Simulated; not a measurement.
## V_K (site 2) in K2MoO4 (C2/m), charge +1

Aim: the structure, spin and electronic states of V_K (site 2) in K2MoO4 (C2/m) with charge +1. The model is a cell of 56 host atoms with 1 K taken out.

Main program and level: unnamed code; plane-wave PAW DFT, PBEsol; relaxation and single points of a defect supercell at fixed charge in a uniform background.

## 1. Set-up

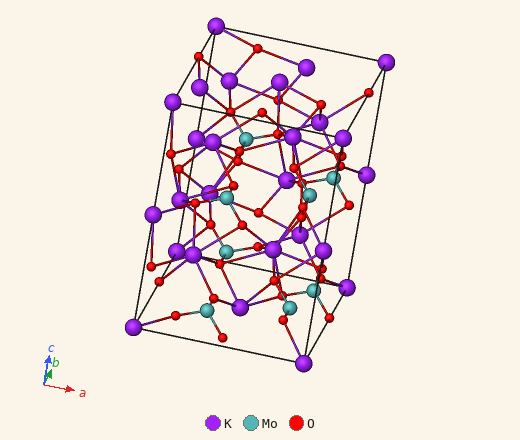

The starting structure, seen slightly off an axis (potassium purple, molybdenum teal, oxygen red). Bonds to atoms that aren't drawn are left out. Some periodic images of atoms are drawn too.

The cell holds 55 atoms: 15 K, 8 Mo and 32 O. Cell: a = 9.638 Å, b = 11.282 Å, c = 13.703 Å, α = 44.1°, β = 91.4°, γ = 81.4°. It derives from K2MoO4 (space group C2/m). Nearest the centre at fractional (0.138, 0.627, 0.362): O52 at 2.67 Å, O32 at 2.76 Å, O28 at 2.76 Å, O51 at 2.84 Å, O24 at 2.87 Å, O36 at 2.87 Å, O46 at 3.19 Å, O45 at 3.19 Å. The cell carries charge +1.

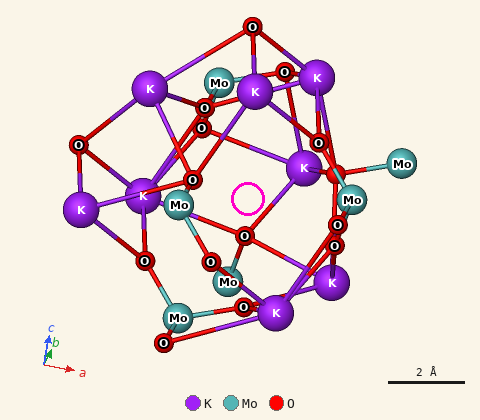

The atoms within 5 Å of the centre. A ring marks the centre wherever it is empty.

The host's dielectric constants go in as inputs: (2.71, 2.75, 2.72) for the electrons alone, principal values (5.40, 6.49, 13.84) with the ions, from a response run on this crystal (DFPT, PBEsol) at that run's own cell.

The cell's shortest repeat is 9.6 Å.

The run is spin-polarised, with the moment locked to 2 μB.

## 2. Relaxation, PBEsol

Each atom starts 0.05 Å or so off its site in a random direction: a symmetric start keeps its symmetry, and would miss off-centre moves and Jahn–Teller distortions. Forces are taken at one point at (¼, ¼, ¼). The cell holds 1 electron fewer than the neutral one, with a uniform background that keeps it neutral on the whole. The moment is locked at 2 μB to get this spin state; other moments, where tried, are runs of their own.

File qp1_M2.relax/input.yaml:

```yaml
crystal:
  lattice:
    - [-3.24276049, 6.0559037, 6.76040207]
    - [9.04886798, 0.0, 6.73828767]
    - [12.29162847, 6.0559037, -0.0221144]
  atoms:
    - { symbol: K, position: [0.13761593, 0.62723073, 0.36238407] }
    - { symbol: K, position: [0.13761593, 0.62723073, 0.86238407] }
    - { symbol: K, position: [0.63761593, 0.12723073, 0.36238407] }
    - { symbol: K, position: [0.63761593, 0.12723073, 0.86238407] }
    - { symbol: K, position: [0.36238407, 0.87276927, 0.13761593] }
    - { symbol: K, position: [0.36238407, 0.87276927, 0.63761593] }
    - { symbol: K, position: [0.86238407, 0.37276927, 0.13761593] }
    - { symbol: K, position: [0.86238407, 0.37276927, 0.63761593] }
    - { symbol: K, position: [0.20372179, 0.04731594, 0.29627821] }
    - { symbol: K, position: [0.20372179, 0.04731594, 0.79627821] }
    - { symbol: K, position: [0.70372179, 0.54731594, 0.29627821] }
    - { symbol: K, position: [0.70372179, 0.54731594, 0.79627821] }
    - { symbol: K, position: [0.29627821, 0.45268406, 0.20372179] }
    - { symbol: K, position: [0.29627821, 0.45268406, 0.70372179] }
    - { symbol: K, position: [0.79627821, 0.95268406, 0.20372179] }
    - { symbol: K, position: [0.79627821, 0.95268406, 0.70372179] }
    - { symbol: Mo, position: [0.47504714, 0.29941831, 0.02495286] }
    - { symbol: Mo, position: [0.47504714, 0.29941831, 0.52495286] }
    - { symbol: Mo, position: [0.97504714, 0.79941831, 0.02495286] }
    - { symbol: Mo, position: [0.97504714, 0.79941831, 0.52495286] }
    - { symbol: Mo, position: [0.02495286, 0.20058169, 0.47504714] }
    - { symbol: Mo, position: [0.02495286, 0.20058169, 0.97504714] }
    - { symbol: Mo, position: [0.52495286, 0.70058169, 0.47504714] }
    - { symbol: Mo, position: [0.52495286, 0.70058169, 0.97504714] }
    - { symbol: O, position: [0.41436176, 0.51096924, 0.34694589] }
    - { symbol: O, position: [0.41436176, 0.51096924, 0.84694589] }
    - { symbol: O, position: [0.91436176, 0.01096924, 0.34694589] }
    - { symbol: O, position: [0.91436176, 0.01096924, 0.84694589] }
    - { symbol: O, position: [0.34694589, 0.72772311, 0.41436176] }
    - { symbol: O, position: [0.34694589, 0.72772311, 0.91436176] }
    - { symbol: O, position: [0.84694589, 0.22772311, 0.41436176] }
    - { symbol: O, position: [0.84694589, 0.22772311, 0.91436176] }
    - { symbol: O, position: [0.08563824, 0.98903076, 0.15305411] }
    - { symbol: O, position: [0.08563824, 0.98903076, 0.65305411] }
    - { symbol: O, position: [0.58563824, 0.48903076, 0.15305411] }
    - { symbol: O, position: [0.58563824, 0.48903076, 0.65305411] }
    - { symbol: O, position: [0.15305411, 0.77227689, 0.08563824] }
    - { symbol: O, position: [0.15305411, 0.77227689, 0.58563824] }
    - { symbol: O, position: [0.65305411, 0.27227689, 0.08563824] }
    - { symbol: O, position: [0.65305411, 0.27227689, 0.58563824] }
    - { symbol: O, position: [0.13656592, 0.22467252, 0.36343408] }
    - { symbol: O, position: [0.13656592, 0.22467252, 0.86343408] }
    - { symbol: O, position: [0.63656592, 0.72467252, 0.36343408] }
    - { symbol: O, position: [0.63656592, 0.72467252, 0.86343408] }
    - { symbol: O, position: [0.36343408, 0.27532748, 0.13656592] }
    - { symbol: O, position: [0.36343408, 0.27532748, 0.63656592] }
    - { symbol: O, position: [0.86343408, 0.77532748, 0.13656592] }
    - { symbol: O, position: [0.86343408, 0.77532748, 0.63656592] }
    - { symbol: O, position: [0.47534799, 0.14239928, 0.02465201] }
    - { symbol: O, position: [0.47534799, 0.14239928, 0.52465201] }
    - { symbol: O, position: [0.97534799, 0.64239928, 0.02465201] }
    - { symbol: O, position: [0.97534799, 0.64239928, 0.52465201] }
    - { symbol: O, position: [0.02465201, 0.35760072, 0.47534799] }
    - { symbol: O, position: [0.02465201, 0.35760072, 0.97534799] }
    - { symbol: O, position: [0.52465201, 0.85760072, 0.47534799] }
    - { symbol: O, position: [0.52465201, 0.85760072, 0.97534799] }
  supercell: [1, 1, 1]
  defects: [{ vacancy: 0 }]
total_charge: 1
basis:
  ecutwfc: 420
  xc_grid: 2
hamiltonian:
  xc: pbesol
kpoints:
  mp_grid: { grid: [1, 1, 1], shift: [0.25, 0.25, 0.25] }
magnetization:
  spin_polarized: true
  initial_magnetization: 2
  spin_locking: { lock_magnetization: hard }
scf:
  occupations: { method: fixed }
  max_iter: 60
output:
  forces: true
  charged_corrections:
    epsilon: [2.71, 2.75, 2.72]
    static_epsilon: [[6.43, 0.0, -0.24], [0.0, 13.84, 0.0], [-0.24, 0.0, 5.46]]
relax:
  f_tol: 0.02
  max_steps: 80
  random_displacement: { amplitude: 0.05, seed: 1436 }
checkpoint:
  write: "../qp1_M2.relax.run"
  compress: false
  write_wavefunctions: true
  write_every: 100000
```

Started as:

```sh
$ dft run input.yaml --threads 4 --pin off --max-ram 7536MiB --backend cpu --events-out ev --progress --plain --runs-dir out
```

Numbers of over 12 decimals in the logs are rounded to 6 here.

The program printed:

```text
[... repeated set-up lines and file paths are left out, and long positions are rounded to six places ...]
Engine: dft, aarch64-unknown-linux-gnu
Pseudopotentials: kind: paw
Pseudopotential: K, paw, valence charge 9, recommended cutoff 420 eV (normal), K.paw
Pseudopotential: Mo, paw, valence charge 14, recommended cutoff 420 eV (normal), Mo.paw
Pseudopotential: O, paw, valence charge 6, recommended cutoff 420 eV (normal), O.paw
Functional definition: PBEsol
  exchange = pbesol_x
  correlation = pbesol_c
Crystal: 55 atoms, lattice volume = 1005.578 Å³
Basis set: ecut = 420 eV, 19613 PW (Γ), exchange–correlation on 144×160×192 points (8 copies of the dense FFT grid, shifted against one another)
Bands: 275, of which v1, the nominal top of the filled ones, is band 219 counted from 1 (218 counted from 0)
Symmetry: 1 space group operations
k-points: 1
Non-local potential: K, projectors of the file, l = 0: 3, l = 1: 2, l = 2: 2
Non-local potential: Mo, projectors of the file, l = 0: 3, l = 1: 2, l = 2: 2, l = 3: 1
Non-local potential: O, projectors of the file, l = 0: 2, l = 1: 2, l = 2: 1
PAW form: soft (Blöchl's): semilocal exchange-correlation on the pseudo side does not see the compensation charge
PAW frozen core: K, regenerated for the run's functional, and the local potential with it (the file was generated under x = pbe(κ = 0.804, μ = 0.219515), c = pbe(β = 0.066725))
PAW frozen core: Mo, regenerated for the run's functional, and the local potential with it (the file was generated under x = pbe(κ = 0.804, μ = 0.219515), c = pbe(β = 0.066725))
PAW frozen core: O, regenerated for the run's functional, and the local potential with it (the file was generated under x = pbe(κ = 0.804, μ = 0.219515), c = pbe(β = 0.066725))
PAW one-centre angular grid: K, 110 points (default); XC on 64 Gauss nodes
PAW one-centre angular grid: Mo, 590 points (default); XC on 64 Gauss nodes
PAW one-centre angular grid: O, 110 points (default); XC on 64 Gauss nodes
Initial density: superposition of atomic densities (chi_scale 0.1, normalization cell, long waves kept (reshape's long-wave potential 0.40 eV rms))
Starting moments: Σ|m| = 2 μB on 55 of 55 sites
Initial wavefunctions: pseudopotential atomic-orbital guess
Functional: x = pbesol(κ = 0.804, μ = 0.123457), c = pbesol(β = 0.046)
SCF iter   1: F=—  HF=-79940.102581 eV  |F-HF|=—  |Δ(HF+E_count)|=         —  Δρ=5.01e-2 (↑4.06e-2 ↓5.01e-2)  dr2=1.57e2  dr2_m=1.81e0  M=2.000 μB ∫|m|=2.173 μB  β_m=0.30  ethr=3.10e-3  ⟨swp⟩=6.0  Hψ=1634  notcnv=0  defer=103
preconditioner: auto → Resta (q_TF=auto, 2.375 Å⁻¹)  ε∞=3.4  [insulator: Δε(μ)=0.248 eV  Ē_g=14.007 eV  n_scr=228 (ndim 8)  ℏωp=21.7 eV  f_vac=0.022  ε∞_Penn≈3.4]
spin=Collinear: Resta preconditioning applied to the charge; magnetization (m = ρ↑ − ρ↓) channel mixes plain (no charge-response kernel on spin).
SCF iter   2: F=—  HF=-79913.774309 eV  |F-HF|=—  |Δ(HF+E_count)|=    2.63e1  Δρ=3.18e-2 (↑2.34e-2 ↓3.18e-2)  dr2=4.35e1  dr2_m=7.08e-1  M=2.000 μB ∫|m|=2.220 μB  β_m=0.35  ethr=3.10e-3  ⟨swp⟩=2.5  Hψ=1027  notcnv=0  defer=107
SCF iter   3: F=—  HF=-79905.523221 eV  |F-HF|=—  |Δ(HF+E_count)|=    8.25e0  Δρ=2.37e-2 (↑1.48e-2 ↓2.37e-2)  dr2=1.86e1  dr2_m=4.80e-1  M=2.000 μB ∫|m|=2.244 μB  β_m=0.37  ethr=3.10e-3  ⟨swp⟩=3.0  Hψ=811  notcnv=0  defer=106
SCF iter   4: F=—  HF=-79902.619980 eV  |F-HF|=—  |Δ(HF+E_count)|=    2.90e0  Δρ=1.57e-2 (↑7.68e-3 ↓1.57e-2)  dr2=6.93e0  dr2_m=3.81e-1  M=2.000 μB ∫|m|=2.381 μB  β_m=0.41  ethr=3.10e-3  ⟨swp⟩=2.5  Hψ=821  notcnv=0  defer=108
SCF iter   5: F=—  HF=-79902.075689 eV  |F-HF|=—  |Δ(HF+E_count)|=   5.44e-1  Δρ=1.85e-2 (↑6.14e-3 ↓1.85e-2)  dr2=6.98e0  dr2_m=5.80e-1  M=2.000 μB ∫|m|=2.451 μB  β_m=0.36  ethr=1.58e-3  ⟨swp⟩=2.5  Hψ=718  notcnv=0  defer=110
SCF iter   6: F=—  HF=-79901.589909 eV  |F-HF|=—  |Δ(HF+E_count)|=   4.86e-1  Δρ=1.51e-2 (↑3.91e-3 ↓1.51e-2)  dr2=4.40e0  dr2_m=4.57e-1  M=2.000 μB ∫|m|=2.443 μB  β_m=0.34  ethr=1.58e-3  ⟨swp⟩=3.0  Hψ=609  notcnv=0  defer=105
SCF iter   7: F=—  HF=-79901.476908 eV  |F-HF|=—  |Δ(HF+E_count)|=   1.13e-1  Δρ=1.58e-2 (↑3.50e-3 ↓1.58e-2)  dr2=5.53e0  dr2_m=4.76e-1  M=2.000 μB ∫|m|=2.435 μB  β_m=0.32  ethr=1.01e-3  ⟨swp⟩=2.0  Hψ=551  notcnv=0  defer=107
SCF iter   8: F=—  HF=-79901.528837 eV  |F-HF|=—  |Δ(HF+E_count)|=   5.19e-2  Δρ=1.20e-2 (↑2.21e-3 ↓1.20e-2)  dr2=2.50e0  dr2_m=2.99e-1  M=2.000 μB ∫|m|=2.457 μB  β_m=0.27  ethr=1.01e-3  ⟨swp⟩=2.0  Hψ=526  notcnv=0  defer=104
SCF iter   9: F=—  HF=-79901.455983 eV  |F-HF|=—  |Δ(HF+E_count)|=   7.29e-2  Δρ=8.33e-3 (↑1.68e-3 ↓8.33e-3)  dr2=1.33e0  dr2_m=1.45e-1  M=2.000 μB ∫|m|=2.461 μB  β_m=0.28  ethr=5.71e-4  ⟨swp⟩=3.0  Hψ=540  notcnv=0  defer=105
SCF iter  10: F=—  HF=-79901.429351 eV  |F-HF|=—  |Δ(HF+E_count)|=   2.66e-2  Δρ=7.93e-3 (↑1.21e-3 ↓7.93e-3)  dr2=1.08e0  dr2_m=1.34e-1  M=2.000 μB ∫|m|=2.461 μB  β_m=0.22  ethr=3.04e-4  ⟨swp⟩=2.0  Hψ=457  notcnv=0  defer=104
SCF iter  11: F=—  HF=-79901.394094 eV  |F-HF|=—  |Δ(HF+E_count)|=   3.53e-2  Δρ=3.41e-3 (↑1.03e-3 ↓3.41e-3)  dr2=1.64e-1  dr2_m=2.55e-2  M=2.000 μB ∫|m|=2.442 μB  β_m=0.29  ethr=2.46e-4  ⟨swp⟩=2.0  Hψ=525  notcnv=0  defer=104
SCF iter  12: F=—  HF=-79901.411934 eV  |F-HF|=—  |Δ(HF+E_count)|=   1.78e-2  Δρ=5.18e-3 (↑9.16e-4 ↓5.18e-3)  dr2=5.23e-1  dr2_m=5.67e-2  M=2.000 μB ∫|m|=2.458 μB  β_m=0.23  ethr=3.74e-5  ⟨swp⟩=3.5  Hψ=789  notcnv=0  defer=109  recentre
SCF iter  13: F=—  HF=-79901.403810 eV  |F-HF|=—  |Δ(HF+E_count)|=   8.12e-3  Δρ=3.41e-3 (↑7.74e-4 ↓3.41e-3)  dr2=1.99e-1  dr2_m=2.57e-2  M=2.000 μB ∫|m|=2.451 μB  β_m=0.20  ethr=3.74e-5  ⟨swp⟩=3.5  Hψ=561  notcnv=0  defer=108
SCF iter  14: F=—  HF=-79901.408956 eV  |F-HF|=—  |Δ(HF+E_count)|=   5.15e-3  Δρ=3.84e-3 (↑5.07e-4 ↓3.84e-3)  dr2=2.09e-1  dr2_m=3.35e-2  M=2.000 μB ∫|m|=2.458 μB  β_m=0.15  ethr=3.74e-5  ⟨swp⟩=1.0  Hψ=519  notcnv=0  defer=107
SCF iter  15: F=—  HF=-79901.409187 eV  |F-HF|=—  |Δ(HF+E_count)|=   2.31e-4  Δρ=1.59e-3 (↑3.86e-4 ↓1.59e-3)  dr2=4.09e-2  dr2_m=5.98e-3  M=2.000 μB ∫|m|=2.453 μB  β_m=0.16  ethr=3.74e-5  ⟨swp⟩=1.0  Hψ=451  notcnv=0  defer=102
SCF iter  16: F=—  HF=-79901.411292 eV  |F-HF|=—  |Δ(HF+E_count)|=   2.11e-3  Δρ=1.45e-3 (↑3.22e-4 ↓1.45e-3)  dr2=3.16e-2  dr2_m=4.97e-3  M=2.000 μB ∫|m|=2.455 μB  β_m=0.17  ethr=9.33e-6  ⟨swp⟩=3.0  Hψ=457  notcnv=0  defer=105
SCF iter  17: F=—  HF=-79901.411888 eV  |F-HF|=—  |Δ(HF+E_count)|=   5.95e-4  Δρ=1.14e-3 (↑2.46e-4 ↓1.14e-3)  dr2=1.84e-2  dr2_m=3.19e-3  M=2.000 μB ∫|m|=2.455 μB  β_m=0.16  ethr=7.21e-6  ⟨swp⟩=1.0  Hψ=451  notcnv=0  defer=105
[...]
SCF iter  14: F=—  HF=-79903.150596 eV  |F-HF|=—  |Δ(HF+E_count)|=   2.52e-7  Δρ=6.25e-6 (↑2.58e-6 ↓6.25e-6)  dr2=7.23e-7  dr2_m=8.20e-8  M=2.000 μB ∫|m|=2.479 μB  β_m=0.31  ethr=5.35e-10  ⟨swp⟩=1.0  Hψ=463  notcnv=0  defer=92
SCF iter  15: F=—  HF=-79903.150596 eV  |F-HF|=—  |Δ(HF+E_count)|=   1.30e-7  Δρ=6.14e-6 (↑1.31e-6 ↓6.14e-6)  dr2=6.95e-7  dr2_m=8.22e-8  M=2.000 μB ∫|m|=2.479 μB  β_m=0.25  ethr=1.65e-10  ⟨swp⟩=1.5  Hψ=481  notcnv=0  defer=92
iter 16 did not close the SCF: its close was put off for a magnetic moment that had not settled (scf_convergence_deferred on its scf_iter line)
SCF iter  16: F=-79903.150596 eV  HF=-79903.150596 eV  |F-HF|=1.83e-8  |Δ(HF+E_count)|=   3.04e-8  Δρ=1.45e-6 (↑8.44e-7 ↓1.45e-6)  dr2=4.52e-8  dr2_m=3.56e-9  M=2.000 μB ∫|m|=2.479 μB  β_m=0.27  ethr=2.28e-11  ⟨swp⟩=2.0  Hψ=1214  notcnv=0
iter 17 did not close the SCF: its close was put off for a magnetic moment that had not settled (scf_convergence_deferred on its scf_iter line)
SCF iter  17: F=-79903.150596 eV  HF=-79903.150596 eV  |F-HF|=2.46e-8  |Δ(HF+E_count)|=   1.91e-8  Δρ=1.93e-6 (↑7.05e-7 ↓1.93e-6)  dr2=6.80e-8  dr2_m=7.86e-9  M=2.000 μB ∫|m|=2.479 μB  β_m=0.26  ethr=1.03e-11  ⟨swp⟩=1.0  Hψ=1203  notcnv=0
iter 18 did not close the SCF: its close was put off for a magnetic moment that had not settled (scf_convergence_deferred on its scf_iter line)
SCF iter  18: F=-79903.150596 eV  HF=-79903.150596 eV  |F-HF|=1.36e-8  |Δ(HF+E_count)|=   6.34e-9  Δρ=8.27e-7 (↑5.92e-7 ↓8.27e-7)  dr2=1.32e-8  dr2_m=9.28e-10  M=2.000 μB ∫|m|=2.479 μB  β_m=0.40  ethr=1.03e-11  ⟨swp⟩=1.0  Hψ=1021  notcnv=0
iter 19 did not close the SCF: its close was put off for a magnetic moment that had not settled (scf_convergence_deferred on its scf_iter line)
SCF iter  19: F=-79903.150596 eV  HF=-79903.150596 eV  |F-HF|=6.11e-9  |Δ(HF+E_count)|=   1.60e-8  Δρ=8.60e-7 (↑3.01e-7 ↓8.60e-7)  dr2=1.33e-8  dr2_m=1.29e-9  M=2.000 μB ∫|m|=2.479 μB  β_m=0.35  ethr=3.01e-12  ⟨swp⟩=1.0  Hψ=1301  notcnv=0
iter 20 did not close the SCF: its close was put off for a magnetic moment that had not settled (scf_convergence_deferred on its scf_iter line)
SCF iter  20: F=-79903.150596 eV  HF=-79903.150596 eV  |F-HF|=1.12e-8  |Δ(HF+E_count)|=   3.03e-9  Δρ=9.22e-7 (↑1.91e-7 ↓9.22e-7)  dr2=1.46e-8  dr2_m=1.70e-9  M=2.000 μB ∫|m|=2.479 μB  β_m=0.27  ethr=3.01e-12  ⟨swp⟩=1.0  Hψ=1087  notcnv=0
SCF iter  21: F=-79903.150596 eV  HF=-79903.150596 eV  |F-HF|=3.20e-10  |Δ(HF+E_count)|=  8.73e-11  Δρ=3.07e-7 (↑1.57e-7 ↓3.07e-7)  dr2=1.60e-9  dr2_m=2.11e-10  M=2.000 μB ∫|m|=2.479 μB  ethr=3.01e-12  ⟨swp⟩=1.0  Hψ=1021  notcnv=0
SCF 13 converged in 21 iterations: F = -79903.150596 eV  dr2 = 1.60e-9
relax step  13: F+E_penalty+E_count = -79903.15059641 eV  Δ(F+E_penalty+E_count) = -1.805e-4 eV  max|allowed force component| = 1.025e-2 eV/Å  Δτ_max = 0.0248 Å  (21 SCF iters, accepted)
NSCF: frozen V_eff on 1 k-points
the band table was solved once a step of the walk had ended and its energy, with any forces and stress, was formed, with the checks that follow a solve (2249 applications of the Hamiltonian). They found nothing against the state; [...]
SCF converged after 21 iterations
Stability checked in part: among states of this total moment the steps that led to this state did not find it unstable. No probe was made; neither looks for a lower state of another moment (fixed_total_moment; see scf.lower_state_search)
Magnetization: 2.0000 μB (220.0000 up, 218.0000 down)
Absolute magnetization: 2.4795 μB (∫|ρ↑−ρ↓|, with the PAW one-centre terms)
Spin contamination: 0.0047 ħ² per cell (⟨S²⟩ above its minimum at these occupations)
Per-site moments (μB) at R_I (Å): [(-0.000213075, 1.089444), (-0.000233498, 1.085842), (-0.000342298, 1.104654), [... 52 left out ...]
Free energy (F): -79903.150596 eV
Harris-Foulkes:  -79903.150596 eV  (|F-HF|=3.20e-10)
Internal energy: -79903.150596 eV  (E = F + TS)
E sigma→0 (E₀):  -79903.150596 eV
Fermi energy:    3.018581 (↑ 2.909523, ↓ 3.018581) eV
--- Per-component energies (eV) ---
  E_band       = -4315.828510
  E_kinetic    = 12871.004551
  E_local      = -37057.965696  (includes V_loc(G=0)·N_el)
  E_nonlocal   = 2890.371295
  E_hartree    = 13469.844302
  E_xc         = -5765.574804
  E_vxc        = -7235.877418  (∫ρ·V_xc dr)
  E_paw        = -41434.591718  (= ΣΔE_a)
  E_vpaw       = -2723.128073  (= ΣTr[D̂ρ^β])
  E_aug_tail   = 0.078213  (compensation charges beyond the density's cutoff)
  E_ewald      = -24880.738625
  E_core_change = 4.421885  (= ΣΔE_core)
  E_smearing   = -0.000000  (= −TS)
  E_closure    = -0.000000  (closes the sum)
  E_deformation_potential = 12.674936  (in the stress; not in F)
  Σ components = -79903.150596   (vs F -79903.150596, Δ=0.00e0)
--- Forces (eV/Å), atoms counted from 1 ---
  atom   1  K      0.00047482     0.00107532    -0.00136633
  atom   2  K      0.00070472    -0.00057753    -0.00004739
  [... 1 atom left out ...]
  atom   4  K      0.00021245     0.00029052     0.00044924
  [... 13 atoms left out ...]
  atom  18  Mo    -0.00039563     0.00357297     0.00337447
  [... 5 atoms left out ...]
  atom  24  O      0.00070130    -0.00207007     0.00163786
  [... 3 atoms left out ...]
  atom  28  O     -0.00092055     0.00205853     0.00203465
  [... 3 atoms left out ...]
  atom  32  O      0.00043406    -0.00128407     0.00127071
  [... 3 atoms left out ...]
  atom  36  O      0.00107079    -0.00182742    -0.00363397
  [... 8 atoms left out ...]
  atom  45  O     -0.00042616    -0.00056274     0.00004819
  atom  46  O      0.00073589     0.00140603    -0.00081408
  [... 4 atoms left out ...]
  atom  51  O     -0.00051928     0.00077944     0.00063849
  atom  52  O     -0.00873196    -0.00219958    -0.00655254
  [... 3 atoms left out ...]
  max |Σ_I F_I| component: 2.74e-5 eV/Å
--- Charged-cell corrections in eV (Makov–Payne, q = +1.000 e, ε = [[6.430, 0.000, -0.240], [0.000, 13.840, 0.000], [-0.240, 0.000, 5.460]]) ---
  F (periodic)     = -79903.150596  (uncorrected; the corrections below are reported, never added to it)
  E_corr1          = +0.250368  (monopole, q²α_M/2ε̄L, of the cell on which ε is isotropic)
  F Makov-Payne    = -79902.900229  (F + E_corr1; no measured alignment; for a localised charge, not one spread in a band: unchecked)
  no potential alignment in this run, which stands beside a crystal: run the host's input off dft write-host-input, and read the two finished runs by dft place-levels (neither reads a slab, a wire or a sheet, whose cell leaves a vacuum)
--- Band table (eV) ---
  k-point 0 ↑: bands = ["-57.0465", "-57.0307", "-57.0302", "-57.0218", [... 267 left out ...] "11.6025", "11.6960", "11.7630", "11.8541"]
  k-point 0 ↓: bands = ["-57.0589", "-57.0500", "-57.0487", "-57.0384", [... 267 left out ...] "11.6156", "11.7120", "11.7746", "11.8704"]
--- Relaxed structure (13 steps of the walk, 11 accepted, 0 SCFs on fresh bases) ---
  F+E_penalty+E_count = -79903.15059641 eV   max|allowed force component| = 1.025e-2 eV/Å
  atoms:
    - { symbol: K, position: [0.136885, 0.628205, 0.863387] }
    - { symbol: K, position: [0.630754, 0.131473, 0.359190] }
    [... 1 atom left out ...]
    - { symbol: K, position: [0.340308, 0.853433, 0.159452] }
    [... 13 atoms left out ...]
    - { symbol: Mo, position: [0.968960, 0.807819, 0.016285] }
    [... 5 atoms left out ...]
    - { symbol: O, position: [0.422674, 0.508513, 0.350351] }
    [... 3 atoms left out ...]
    - { symbol: O, position: [0.361031, 0.748168, 0.410540] }
    [... 3 atoms left out ...]
    - { symbol: O, position: [0.088131, 1.012026, 0.141655] }
    [... 3 atoms left out ...]
    - { symbol: O, position: [0.147363, 0.780884, 0.075711] }
    [... 8 atoms left out ...]
    - { symbol: O, position: [0.381252, 0.259754, 0.649037] }
    - { symbol: O, position: [0.848863, 0.791502, 0.119358] }
    [... 4 atoms left out ...]
    - { symbol: O, position: [0.959039, 0.647713, 0.535255] }
    - { symbol: O, position: [0.019593, 0.353805, 0.475081] }
    [... 3 atoms left out ...]
```

Run time: 14 min. Hardware: 4 threads of Arm Neoverse V1, shared host; peak memory 3.2 GiB; 49 min of CPU time.

(Part 1 of 2 ends here.)

[Logs are printed without paths, hosts, clocks, repeated set-up lines and the standing remarks that a program may print on its own settings, such as how far it seeks lower states.]

[Hosts, paths, dates, database ids (printed as entryN), source tags and the programs' standing remarks are cut or masked in the printed files.]

[A defect's name tells the site on which it was built; relaxed atoms can leave that site.]

[For some hosts the program warned that the k-mesh of the response run may be too coarse for force constants and the static dielectric constant; such warnings are not shown here.]
